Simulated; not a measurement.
# Single-point calculation, with input and output: CO2

System: CO2 (P4₂/mnm, 6 atoms in the cell).
Method: DFT PBEsol, scalar-relativistic, plane waves, PAW, no spin polarisation.

The structure derives from an entry of the Crystallography Open Database. Figures and captions count atoms from 1; the log counts them from 0 in places.

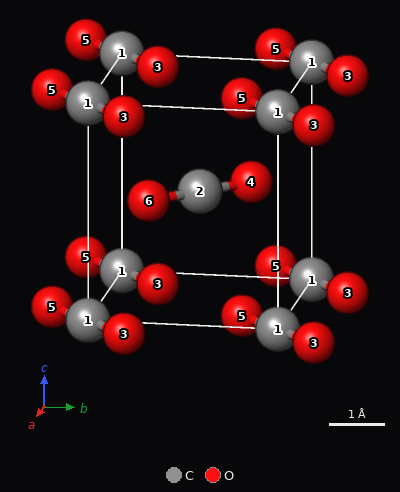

*The input geometry (ball-and-stick view of the cell of the calculation, seen slightly off an axis; atoms are numbered from 1 in the order of the input).*

Near neighbours in the crystal (not all of them lie inside the picture): C has 2 O at 1.14 Å; O has 1 C at 1.14 Å.

The input
```yaml
crystal:
  lattice:
    - [3.5161001505, 0.0, 0.0]
    - [0.0, 3.5161001505, 0.0]
    - [0.0, 0.0, 4.1043001756]
  atoms:
    - { symbol: C, position: [0.0, 0.0, 0.0] }
    - { symbol: C, position: [0.5, 0.5, 0.5] }
    - { symbol: O, position: [0.23, 0.23, 0.0] }
    - { symbol: O, position: [0.27, 0.73, 0.5] }
    - { symbol: O, position: [0.77, 0.77, 0.0] }
    - { symbol: O, position: [0.73, 0.27, 0.5] }
basis:
  ecutwfc: 420
  ecutrho_ratio: 4
kpoints:
  mp_grid: { grid: [8, 8, 8] }
hamiltonian:
  xc: pbesol
scf:
  occupations: { method: gaussian, width: 0.05 }
output:
  forces: true
  stress: true
  eigenvalues: true
```

Launched with:
```bash
dft run input.yaml --threads 8 --pin off --max-ram 15360MiB --backend cpu --events-out ev --progress --plain --runs-dir out
```

Output
```
Engine: dft, aarch64-unknown-linux-gnu
Pseudopotentials: kind: paw
Pseudopotential: C, paw, valence charge 4, recommended cutoff 420 eV (normal), C.paw
Pseudopotential: O, paw, valence charge 6, recommended cutoff 420 eV (normal), O.paw
Functional definition: PBEsol
  exchange = pbesol_x
  correlation = pbesol_c
Crystal: 6 atoms, lattice volume = 50.741 Å³
Basis set: ecut = 420 eV, 969 PW (Γ), exchange–correlation on 48×48×60 points (8 copies of the dense FFT grid, shifted against one another)
Bands: 22, of which v1, the nominal top of the filled ones, is band 16 counted from 1 (15 counted from 0)
Symmetry: 16 space group operations
Space group: P42/mnm (ITA 136), of the structure as read, at distance tolerance 3.7e-5 Å
k-points: 75 of 512
Non-local potential: C, projectors of the file, l = 0: 2, l = 1: 2, l = 2: 1
Non-local potential: O, projectors of the file, l = 0: 2, l = 1: 2, l = 2: 1
PAW form: soft (Blöchl's): semilocal exchange-correlation on the pseudo side does not see the compensation charge
PAW frozen core: C, regenerated for the run's functional, and the local potential with it (the file was generated under x = pbe(κ = 0.804, μ = 0.2195149727645171), c = pbe(β = 0.06672455060314922))
PAW frozen core: O, regenerated for the run's functional, and the local potential with it (the file was generated under x = pbe(κ = 0.804, μ = 0.2195149727645171), c = pbe(β = 0.06672455060314922))
PAW one-centre angular grid: C, 110 points (default); XC on 64 Gauss nodes
PAW one-centre angular grid: O, 110 points (default); XC on 64 Gauss nodes
Initial density: superposition of atomic densities (neutral atoms: chi_scale 0, normalization atom), corrected by the library's trained network
Initial wavefunctions: pseudopotential atomic-orbital guess
Functional: x = pbesol(κ = 0.804, μ = 0.12345679012345678), c = pbesol(β = 0.046)
SCF iter   1: F=—  HF=-2732.929609 eV  |F-HF|=—  |Δ(HF+E_count)|=         —  Δρ=1.75e-2  dr2=8.25e-2  ethr=1.77e-3  ⟨swp⟩=5.9  Hψ=8162  notcnv=0
preconditioner: auto → none  [insulator: Δε(μ)=5.734 eV  Ē_g=17.174 eV  σ=0.050 eV  W_gap=1.00  n_scr=14 (ndim 8)  ℏωp=29.5 eV  f_vac=0.000  D(μ)=0.00/eV (n_scr^D=0)  ε∞_Penn≈3.9]
SCF iter   2: F=—  HF=-2732.912108 eV  |F-HF|=—  |Δ(HF+E_count)|=   1.75e-2  Δρ=5.18e-3  dr2=5.17e-3  ethr=2.58e-4  ⟨swp⟩=2.2  Hψ=3230  notcnv=0  defer=131
SCF iter   3: F=—  HF=-2732.911885 eV  |F-HF|=—  |Δ(HF+E_count)|=   2.23e-4  Δρ=1.14e-3  dr2=1.43e-4  ethr=1.62e-5  ⟨swp⟩=2.6  Hψ=2732  notcnv=0  defer=56
automatic band count: iteration 3 solves 21 bands in place of 22: the levels show a gap, and the empty bands left out lie too high to hold charge; the band table lists the bands solved (type scf.n_extra_bands for more)
SCF iter   4: F=—  HF=-2732.912006 eV  |F-HF|=—  |Δ(HF+E_count)|=   1.21e-4  Δρ=1.10e-4  dr2=3.29e-6  ethr=4.47e-7  ⟨swp⟩=2.2  Hψ=2608  notcnv=0  defer=56
SCF iter   5: F=—  HF=-2732.912156 eV  |F-HF|=—  |Δ(HF+E_count)|=   1.50e-4  Δρ=2.22e-5  dr2=1.69e-7  ethr=1.03e-8  ⟨swp⟩=2.0  Hψ=2695  notcnv=0  defer=56
SCF iter   6: F=-2732.912156 eV  HF=-2732.912156 eV  |F-HF|=6.77e-9  |Δ(HF+E_count)|=   2.30e-8  Δρ=5.92e-6  dr2=1.03e-8  ethr=3.13e-10  ⟨swp⟩=7.2  Hψ=6792  notcnv=0
SCF 1 converged in 6 iterations: F = -2732.912156 eV  dr2 = 1.03e-8
  greatest PAW one-centre occupation: 0.888 electrons in one spin orbital (limit 2), on the O atom at site 5 (counted from 0), in its partial waves of l = 0
SCF converged after 6 iterations
Free energy (F): -2732.912156 eV
Harris-Foulkes:  -2732.912156 eV  (|F-HF|=6.77e-9)
Internal energy: -2732.912156 eV  (E = F + TS)
E sigma→0 (E₀):  -2732.912156 eV
Fermi energy:    6.939459 eV
--- Per-component energies (eV) ---
  E_band       = -146.116465
  E_kinetic    = 884.555167
  E_local      = -1709.160780  (includes V_loc(G=0)·N_el)
  E_nonlocal   = 254.911967
  E_hartree    = 535.144271
  E_xc         = -381.884122
  E_vxc        = -485.764595  (∫ρ·V_xc dr)
  E_paw        = -803.808274  (= ΣΔE_a)
  E_vpaw       = -160.958688  (= ΣTr[D̂ρ^β])
  E_aug_tail   = 0.009986  (compensation charges beyond the density's cutoff)
  E_ewald      = -1512.863723
  E_core_change = 0.183353  (= ΣΔE_core)
  E_smearing   = -0.000000  (= −TS)
  E_closure    = 0.000000  (closes the sum)
  Σ components = -2732.912156   (vs F -2732.912156, Δ=0.00e0)
--- Forces (eV/Å), atoms counted from 1 ---
  atom   1  C      0.00000000     0.00000000     0.00000000
  atom   2  C      0.00000000    -0.00000000     0.00000000
  atom   3  O      1.20093940     1.20093940     0.00000000
  atom   4  O     -1.20093940     1.20093940     0.00000000
  atom   5  O     -1.20093940    -1.20093940     0.00000000
  atom   6  O      1.20093940    -1.20093940     0.00000000
  max |Σ_I F_I| component: 6.66e-16 eV/Å
--- Stress (GPa, compression-positive) ---
       35.678935       0.000000       0.000000
        0.000000      35.678935       0.000000
        0.000000       0.000000      21.744676
  P = ⅓ Tr σ = 31.0342 GPa (310.342 kbar)
--- Band table (eV; the first three rows and the last of 75) ---
  k-point 0: bands = ["-18.7389", "-17.3854", "-16.5757", "-16.5757", "-3.6153", "-3.4653", "-2.1737", "-1.2557", "-1.2557", "0.1444", "0.4170", "0.4170", "0.6120", "2.0850", "2.5906", "2.5906", "9.8410", "10.5246", "10.5246", "11.2387", "13.9248"]
  k-point 1: bands = ["-18.6928", "-17.4434", "-16.5747", "-16.5747", "-3.8678", "-3.0175", "-2.3289", "-1.2151", "-1.2151", "0.2073", "0.3261", "0.3261", "0.5494", "1.9971", "2.6112", "2.6112", "9.8524", "10.6031", "10.6031", "11.5486", "13.6717"]
  k-point 2: bands = ["-18.5596", "-17.6052", "-16.5725", "-16.5725", "-3.9720", "-2.7136", "-2.3530", "-1.0977", "-1.0977", "0.0943", "0.0943", "0.3047", "0.3906", "1.7544", "2.6536", "2.6536", "10.0657", "10.7945", "10.7945", "12.2521", "13.0720"]
  k-point 74: bands = ["-17.5440", "-17.5440", "-17.0073", "-17.0073", "-4.1702", "-4.1702", "-3.1144", "-3.1144", "-1.0611", "-1.0611", "0.0847", "0.0847", "2.7648", "2.7648", "4.0375", "4.0375", "10.5685", "10.5685", "12.3266", "12.3266", "16.8732"]
```

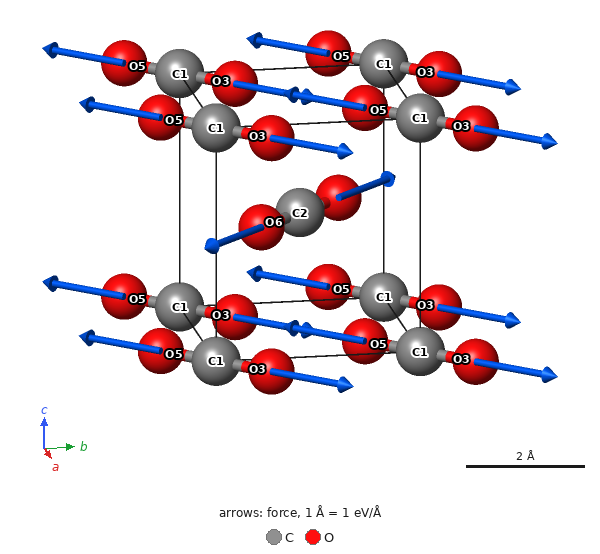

*Forces on the atoms as blue arrows (ball-and-stick view of the cell of the calculation, seen slightly off an axis; atoms are numbered from 1 in the order of the input).*

The largest act on all 4 O atoms (1.70 eV/Å). The geometry is not a stationary point of this energy.

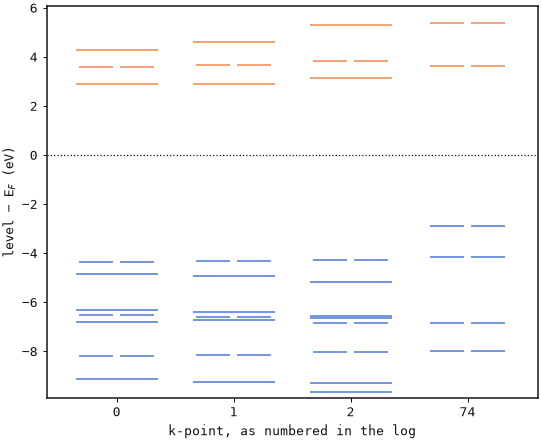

*Kohn–Sham levels near the Fermi level (dotted) at the few k-points that the log prints; levels within 0.02 eV of each other stand side by side.*

Among these points the highest filled and lowest empty levels are 5.80 eV apart, which is the gap on the mesh.

Results in brief

```json
{"quantity": "outcome", "value": "converged"}
{"quantity": "space group (tolerance 0.01 Å)", "value": "P4₂/mnm (136)"}
{"quantity": "electrons treated", "value": "32"}
{"quantity": "free energy", "value": "−2732.9122 eV"}
{"quantity": "Fermi energy", "value": "6.939 eV"}
{"quantity": "gap on the k-point mesh", "value": "5.80 eV"}
{"quantity": "pressure", "value": "31.03 GPa"}
{"quantity": "largest force (length of the vector)", "value": "1.698 eV/Å"}
{"quantity": "hardware", "value": "8 threads of Arm Neoverse V1, 24 GiB of memory available, shared host"}
{"quantity": "wall time", "value": "1.3 s (CPU time 5 s)"}
{"quantity": "peak memory", "value": "0.39 GiB"}
```

Notes

The cell is under a pressure of 31 GPa at this level, so it is not at its equilibrium volume.
